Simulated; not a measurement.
Run report: C₃H₄O₂, single-point calculation

System: C₃H₄O₂.
Method: RKS r2SCANh-D4/def2-TZVPP.

The geometry comes from this level: PBE0-D4/def2-TZVP.

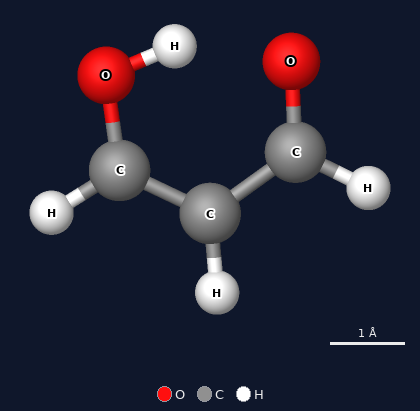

*The structure (ball-and-stick view, seen on its broad side).*

### Key numbers

```tsv
quantity	value
outcome	converged
total energy	−7268.4342 eV
mean-field energy	−7268.3945 eV
dispersion energy	−0.0397 eV
SCF solution under orbital rotations	stable
HOMO	−6.98 eV
LUMO	−2.21 eV
hardware	2 CPU threads, shared host
wall time	3.6 s (CPU time 5.3 s)
peak memory	0.42 GiB
```

### Input
```yaml
crystal:
  periodic: [false, false, false]
  atoms:
    - {symbol: O, position_ang: [-0.705122, 1.593666, 0.176479]}
    - {symbol: C, position_ang: [0.445762, 1.145946, 0.180687]}
    - {symbol: C, position_ang: [0.748780, -0.238611, 0.008575]}
    - {symbol: C, position_ang: [-0.279145, -1.113263, -0.170186]}
    - {symbol: O, position_ang: [-1.534461, -0.755135, -0.193045]}
    - {symbol: H, position_ang: [1.287892, 1.843401, 0.323845]}
    - {symbol: H, position_ang: [1.771160, -0.587117, 0.019226]}
    - {symbol: H, position_ang: [-0.119581, -2.180261, -0.307232]}
    - {symbol: H, position_ang: [-1.526785, 0.245074, -0.055448]}
basis:
  gaussian: {orbitals: def2-TZVPP}
hamiltonian: {xc: {name: r2SCANh}, dispersion: d4}
output: {orbitals: {seedname: orbitals}}
```

### What the program printed
```
Functional definition: r2SCANh
  name "r2SCANh"
  cite "Bursch, Neugebauer, Ehlert & Grimme, J. Chem. Phys. 156, 134105 (2022) doi:10.1063/5.0086040"
  cite "Furness, Kaplan, Ning, Perdew & Sun, J. Phys. Chem. Lett. 11, 8208 (2020) doi:10.1021/acs.jpclett.0c02405"
  cite "Furness, Kaplan, Ning, Perdew & Sun, J. Phys. Chem. Lett. 11, 9248 (2020) doi:10.1021/acs.jpclett.0c03077"
  parent r2scan
  parameter a = 0.1
  parameter k0 = 0.174
  parameter k1 = 0.065
  parameter a1 = 4.9479
  exchange = (1 - a)*r2scan_x(k0 = k0, k1 = k1, a1 = a1) + a*exact_x
  correlation = r2scan_c
1078 factors; their error is unknown
mean field evaluation 1: about -7261.8163 eV, gradient 5.9e1 eV
mean field evaluation 2: about -7258.0779 eV, gradient 7.4e1 eV
mean field evaluation 4: about -7268.3659 eV, gradient 4.7e0 eV
mean field evaluation 8: about -7268.4050 eV, gradient 3.1e-1 eV
mean field evaluation 16: about -7268.3945 eV, gradient 3.2e-4 eV
mean field -7268.39447410 eV, -267.1085702283 hartree, gradient 1.4e-5 eV, S^2 0.000000; 0 other end points of the search recorded, 0 dependent functions left out
reference -7268.39448274 eV, -267.1085705459 hartree; 19, 19 occupied and 192, 192 virtual orbitals, 1078 factors
Total energy: -7268.43422215 eV, -267.1100309423 hartree
```

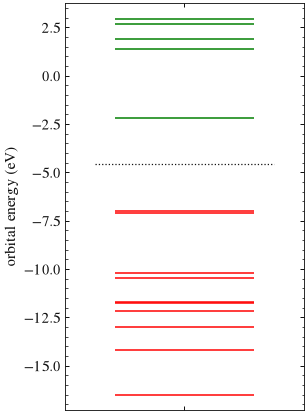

*Orbital energies near the frontier; the dotted line parts filled from empty levels, and levels within 0.02 eV of each other stand side by side.*

Highest filled −6.98 eV, lowest empty −2.21 eV, 4.77 eV apart.
